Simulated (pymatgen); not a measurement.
# X-ray powder lines of Ru₇B₃

Ru₇B₃ is hexagonal, space group P6₃mc (No. 186). What is shown is a simulation from the crystal structure: Co Kα radiation (1.7903 Å), from 5° to 55°, kinematic theory, the atoms at rest. Lines under 1 % of the strongest are left out.

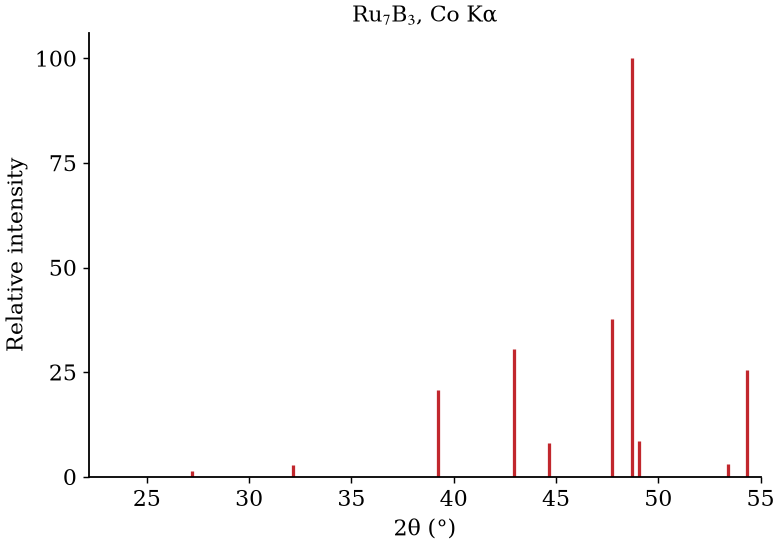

**Which spacing of lattice planes gives the strongest line?** d = λ / (2 sin θ) = 1.7903 / (2 × sin 24.370°) = 2.169 Å; the planes are (211).

**Where would the line at 54.35° stand with Cr Kα radiation (2.291 Å)?** The spacing stays at 1.960 Å, so sin θ = 2.291 / (2 × 1.960) = 0.5844 and 2θ = 71.5°.

**(210) stands at 42.97° and (002) at 44.68°. What are a and c of this hexagonal cell?** (210) gives a = d√(4(h² + hk + k²)/3) = 2.444 × 3.055 = 7.47 Å; (002) gives c = 2d = 2 × 2.355 = 4.71 Å.

Cost of the run (pymatgen, X-ray powder pattern, B3Ru7): 1.4 s of wall time on 1 thread of Arm Neoverse V1, shared host.
